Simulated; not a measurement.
# H_i in BP: formation energy and charge states

An H interstitial, placed behind a P atom, on its antibonding side (H_i) in BP (F4̄3m), in a supercell of 54 atoms, by PBEsol, at geometries from r²SCAN. Formation energies are given with chemical potentials of the pure elements. The solid line is the lowest formation energy, dotted lines continue each charge state, and the slope is the charge.

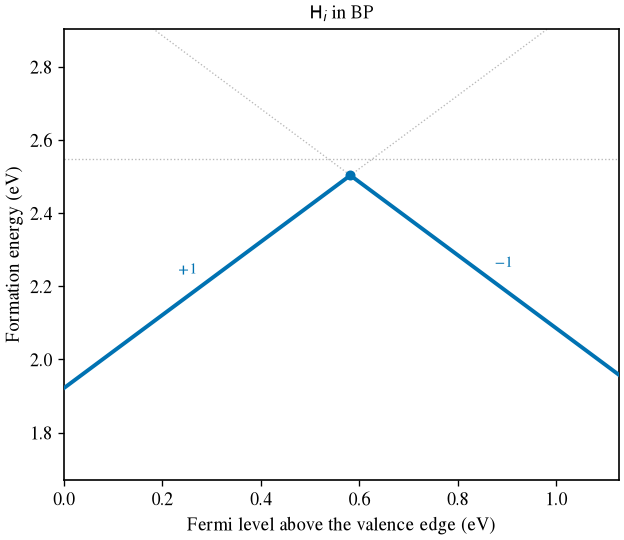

As the Fermi level rises through the gap, the lowest state goes +1 → −1. The transition level is ε(+1/−1) = 0.58 eV, counted from the valence edge. 0 is never the lowest state: the defect goes from +1 straight to −1, which is called negative-U behaviour.

Charge states from +1 to −1 were run. Only this site was run; in some charge states another one may be lower. The corrections for finite cell size reach 0.28 eV. The gap of 1.13 eV is that of PBEsol, which is as a rule too small; with a hybrid functional levels can move by several tenths of an eV too. The chemical potential of H is that of the pure element; where a compound with the host's elements holds it more firmly, the true limit is lower, which raises all these energies alike and leaves the levels alone.

Unless a measurement is named, the values are calculated.

Wall times in the study that this comes from, which may hold more runs than are used here, all on 4 threads of Arm Neoverse V1, shared host:

| run | level | formula | atoms | charge | k-mesh | cutoff | wall time |
| --- | --- | --- | --- | --- | --- | --- | --- |
| SCF | PBEsol | B27P27H | 55 | -1 | 2×2×2 | 420 eV | 20 s |
| SCF | PBEsol, spin-polarised | B27P27H | 55 | 0 | 2×2×2 | 420 eV | 55 s |
| SCF | PBEsol | B27P27H | 55 | +1 | 2×2×2 | 420 eV | 21 s |
| SCF and bands | PBEsol | BP | 2 | 0 | 6×6×6 | 420 eV | 1.4 s |
| place-levels (post-processing) | PBEsol | B27P27H | 55 | 0 | – | – | 0.2 s |

Each time is that of one step. Some steps read the files of earlier runs, which need not all be listed here.
